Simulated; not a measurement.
# Ir: single-point calculation

System: Ir (P6₃/mmc, 4 atoms in the cell).
Method: DFT r2SCAN, scalar-relativistic, plane waves, PAW, no spin polarisation.

The structure derives from a Materials Project entry. It belongs to a series of runs on one base structure; here: the relaxed cell repeated 2 times. Figures and captions count atoms from 1; the log counts them from 0 in places.

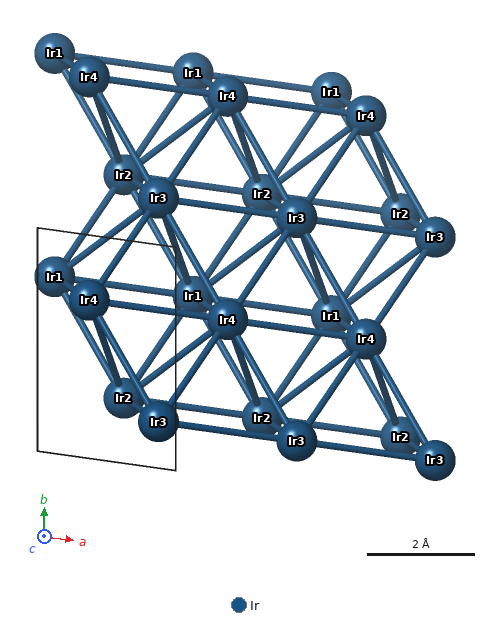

**Figure 1.** The input geometry (ball-and-stick view of the cell of the calculation, repeated 3 × 2 × 1, along the c axis; atoms are numbered from 1 in the order of the input). An atom can appear more than once, as a periodic image.

The input
```yaml
crystal:
  lattice:
    - [-2.7292665793, 0.0, 0.0]
    - [0.0, 4.7272283828, 0.0]
    - [1.3646332897, -2.3636141914, -4.4217407521]
  atoms:
    - { symbol: Ir, position: [0.125, 0.7916666667, 0.25] }
    - { symbol: Ir, position: [0.625, 0.2916666667, 0.25] }
    - { symbol: Ir, position: [0.875, 0.2083333333, 0.75] }
    - { symbol: Ir, position: [0.375, 0.7083333333, 0.75] }
basis:
  ecutwfc: 500
kpoints:
  mp_grid: { grid: [14, 14, 14] }
hamiltonian:
  xc: r2scan
scf:
  occupations: { method: gaussian, width: 0.15 }
output:
  forces: true
  stress: true
  eigenvalues: true
```

Hardware: 1 thread of Intel Xeon @ 2.50GHz (Skylake/Cascade Lake), 189 GiB of memory available, shared host.

Command:
```bash
dft run input.yaml --threads 1 --pin off --max-ram 2560MiB --backend cpu --events-out ev --progress --plain --runs-dir out
```

The program's output
```
Engine: dft, x86_64-unknown-linux-gnu
Pseudopotentials: kind: paw
Pseudopotential: Ir, paw, valence charge 17, recommended cutoff 500 eV (meta_gga), Ir.paw
Functional definition: r2SCAN
  parameter k0 = 0.174
  parameter k1 = 0.065
  parameter a1 = 4.9479
  exchange = r2scan_x(k0 = k0, k1 = k1, a1 = a1)
  correlation = r2scan_c
Crystal: 4 atoms, lattice volume = 57.049 Å³
Basis set: ecut = 500 eV, 1437 PW (Γ), exchange–correlation on 80×144×160 points (64 copies of the dense FFT grid, shifted against one another)
Bands: 41, of which v1, the nominal top of the filled ones, is band 34 counted from 1 (33 counted from 0)
Symmetry: 16 space group operations
Space group: P63/mmc (ITA 194), of the structure as read, at distance tolerance 3.8e-5 Å
k-points: 428 of 2744
Non-local potential: Ir, projectors of the file, l = 0: 3, l = 1: 2, l = 2: 2, l = 3: 1
PAW form: soft (Blöchl's): semilocal exchange-correlation on the pseudo side does not see the compensation charge
PAW frozen core: Ir, regenerated for the run's functional (the file was generated under x = pbe(κ = 0.804, μ = 0.2195149727645171), c = pbe(β = 0.06672455060314922))
PAW one-centre angular grid: Ir, 590 points (default); XC on 160 Gauss nodes
Initial density: superposition of atomic densities (neutral atoms: chi_scale 0, normalization atom), corrected by the library's trained network
Initial wavefunctions: pseudopotential atomic-orbital guess
Functional: x = r2scan, c = r2scan; τ floored in thin density (d = 2e-4 eV/Å³)
SCF iter   1: F=—  HF=-47794.436510 eV  |F-HF|=—  |Δ(HF+E_count)|=         —  Δρ=1.11e-2  dr2=1.92e-2  dr2_τ=1.18e-1  ethr=1.77e-3  ⟨swp⟩=5.4  Hψ=59330  notcnv=0
preconditioner: auto → Kerker (q_TF=auto, 2.809 Å⁻¹)  [metal: Δε(μ)=0.007 eV  Ē_g=7.411 eV  σ=0.150 eV  W_gap=0.03  n_scr=20 (ndim 8)  ℏωp=29.5 eV  f_vac=0.000  D(μ)=4.42/eV (n_scr^D=46)]
SCF iter   2: F=—  HF=-47794.547689 eV  |F-HF|=—  |Δ(HF+E_count)|=   1.11e-1  Δρ=6.70e-3  dr2=7.89e-3  dr2_τ=1.21e-3  ethr=2.82e-5  ⟨swp⟩=2.0  Hψ=28697  notcnv=0  defer=1
SCF iter   3: F=—  HF=-47794.557459 eV  |F-HF|=—  |Δ(HF+E_count)|=   9.77e-3  Δρ=9.47e-4  dr2=3.76e-4  dr2_τ=1.06e-4  ethr=1.16e-5  ⟨swp⟩=2.0  Hψ=25060  notcnv=0  defer=1
SCF iter   4: F=—  HF=-47794.557487 eV  |F-HF|=—  |Δ(HF+E_count)|=   2.77e-5  Δρ=3.22e-4  dr2=2.32e-5  dr2_τ=4.92e-6  ethr=5.53e-7  ⟨swp⟩=2.0  Hψ=25037  notcnv=0  defer=1
SCF iter   5: F=—  HF=-47794.557590 eV  |F-HF|=—  |Δ(HF+E_count)|=   1.03e-4  Δρ=9.96e-5  dr2=3.21e-6  dr2_τ=1.42e-7  ethr=3.42e-8  ⟨swp⟩=2.9  Hψ=35708  notcnv=0  defer=1
SCF iter   6: F=—  HF=-47794.557603 eV  |F-HF|=—  |Δ(HF+E_count)|=   1.32e-5  Δρ=4.16e-5  dr2=8.87e-7  dr2_τ=6.73e-8  ethr=4.72e-9  ⟨swp⟩=2.0  Hψ=25101  notcnv=0  defer=1
SCF iter   7: F=—  HF=-47794.557604 eV  |F-HF|=—  |Δ(HF+E_count)|=   1.07e-6  Δρ=2.05e-5  dr2=2.24e-7  dr2_τ=9.96e-9  ethr=1.30e-9  ⟨swp⟩=2.0  Hψ=24906  notcnv=0  defer=1
SCF iter   8: F=-47794.557605 eV  HF=-47794.557605 eV  |F-HF|=1.50e-8  |Δ(HF+E_count)|=   2.41e-7  Δρ=5.97e-6  dr2=1.95e-8  dr2_τ=8.83e-10  ethr=1.47e-10  ⟨swp⟩=6.4  Hψ=60463  notcnv=0
SCF 1 converged in 8 iterations: F = -47794.557605 eV  dr2 = 1.95e-8
  greatest PAW one-centre occupation: 1.000 electrons in one spin orbital (limit 2), on the Ir atom at site 3 (counted from 0), in its partial waves of l = 0
```

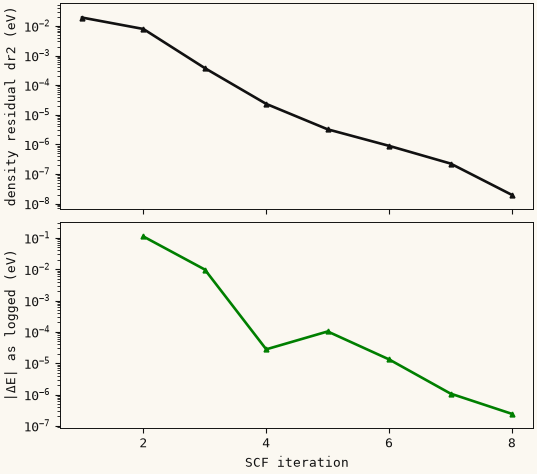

**Figure 2.** Convergence of the self-consistent field: density residual dr2 and size of the energy change against the SCF iteration. The residual falls at every step.

```
SCF converged after 8 iterations
Free energy (F): -47794.557605 eV
Harris-Foulkes:  -47794.557605 eV  (|F-HF|=1.50e-8)
Internal energy: -47794.508206 eV  (E = F + TS)
E sigma→0 (E₀):  -47794.532905 eV
Entropy (-TS):   -0.049399 eV (-12.350 meV/atom)
Fermi energy:    25.449904 eV
--- Per-component energies (eV) ---
  E_band       = -416.581279
  E_kinetic    = 2494.013768
  E_local      = -4304.440378  (includes V_loc(G=0)·N_el)
  E_nonlocal   = 295.816306
  E_hartree    = 1653.972257
  E_xc         = -1021.586903
  E_vxc        = -1334.016419  (∫ρ·V_xc dr)
  E_paw        = -36998.860558  (= ΣΔE_a)
  E_vpaw       = -958.788881  (= ΣTr[D̂ρ^β])
  E_aug_tail   = -0.000048  (compensation charges beyond the density's cutoff)
  E_vtau       = 82.882780  (kinetic-family band-sum trace: ∫τ·v_τ [+ j·A + Jᵃ·Aᵃ] dr)
  E_ewald      = -9912.155077
  E_core_change = -1.267574  (= ΣΔE_core)
  E_smearing   = -0.049399  (= −TS)
  E_closure    = 0.000000  (closes the sum)
  Σ components = -47794.557605   (vs F -47794.557605, Δ=0.00e0)
--- Forces (eV/Å), atoms counted from 1 ---
  atom   1  Ir     0.00000000    -0.01034934    -0.00000000
  atom   2  Ir     0.00000000    -0.01034934    -0.00000000
  atom   3  Ir     0.00000000     0.01034934     0.00000000
  atom   4  Ir    -0.00000000     0.01034934     0.00000000
  max |Σ_I F_I| component: 2.60e-18 eV/Å
--- Stress (GPa, compression-positive) ---
        0.339259       0.000000       0.000000
        0.000000      -0.306022       0.000000
        0.000000       0.000000       0.231637
  P = ⅓ Tr σ = 0.0883 GPa (0.883 kbar)
--- Band table (eV; the first three rows and the last of 428) ---
  k-point 0: bands = ["-69.5777", "-69.5024", "-69.4936", "-69.4936", "-26.2679", "-26.2075", "-26.2075", "-25.6470", "-25.6470", "-25.6228", "-25.6228", "-25.5386", "-25.5342", "-25.4253", "-25.4167", "-25.4122", "13.8911", "17.0176", "17.4001", "17.4001", "19.2659", "19.2659", "21.3980", "21.4923", "21.4926", "22.1634", "22.1635", "22.9659", "22.9688", "23.2336", "23.2336", "24.4790", "24.4790", "24.7007", "25.7284", "25.7316", "26.4403", "26.4403", "27.5663", "27.5663", "32.8816"]
  k-point 1: bands = ["-69.5768", "-69.5034", "-69.4964", "-69.4908", "-26.2578", "-26.2203", "-26.1856", "-25.6793", "-25.6448", "-25.6241", "-25.6008", "-25.5371", "-25.5327", "-25.4363", "-25.4182", "-25.4138", "13.9517", "17.0229", "17.2256", "17.6169", "19.1197", "19.4346", "21.3693", "21.4611", "21.4613", "22.1313", "22.1315", "22.7202", "23.0443", "23.0472", "23.7334", "23.7921", "24.4622", "25.2530", "25.7279", "25.7310", "26.4016", "26.4790", "26.8831", "28.2119", "33.2055"]
  k-point 2: bands = ["-69.5740", "-69.5062", "-69.4990", "-69.4882", "-26.2278", "-26.2232", "-26.1563", "-25.7196", "-25.6656", "-25.6112", "-25.5798", "-25.5326", "-25.5282", "-25.4687", "-25.4227", "-25.4183", "14.1308", "17.0332", "17.1281", "17.7967", "19.1068", "19.5388", "21.2878", "21.3892", "21.3893", "22.0416", "22.0418", "22.2665", "23.1041", "23.2552", "23.2579", "23.8525", "24.3753", "25.7018", "25.7188", "25.7219", "26.3655", "26.4755", "26.5157", "28.7798", "33.5147"]
  k-point 427: bands = ["-69.5033", "-69.5013", "-69.4859", "-69.4839", "-26.2139", "-26.1987", "-26.1195", "-26.0842", "-25.8130", "-25.7649", "-25.7030", "-25.6875", "-25.6114", "-25.6072", "-25.5641", "-25.5483", "17.1207", "17.2055", "17.7888", "17.8450", "19.2811", "19.3377", "19.4993", "19.7936", "21.5756", "21.8811", "22.4376", "22.6629", "24.3106", "24.9527", "25.1139", "25.4881", "26.3127", "26.3340", "26.5481", "26.5753", "27.0184", "27.6428", "29.2528", "29.6152", "33.6110"]
```

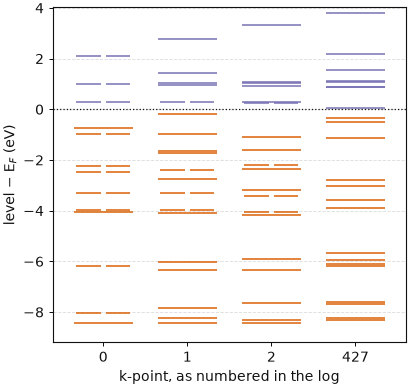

**Figure 3.** Kohn–Sham levels near the Fermi level (dotted) at the few k-points that the log prints; levels within 0.02 eV of each other stand side by side. The system is metallic on the full mesh.

Summary

- outcome: converged
- space group (tolerance 0.01 Å): P6₃/mmc (194)
- electrons treated: 68
- free energy: −47794.5576 eV
- Fermi energy: 25.450 eV
- gap on the k-point mesh: none (metallic)
- pressure: 0.09 GPa
- largest force (length of the vector): 0.010 eV/Å
- wall time: 3 min
- peak memory: 1.1 GiB

Remarks

Spin–orbit coupling is left out, which matters for Ir.
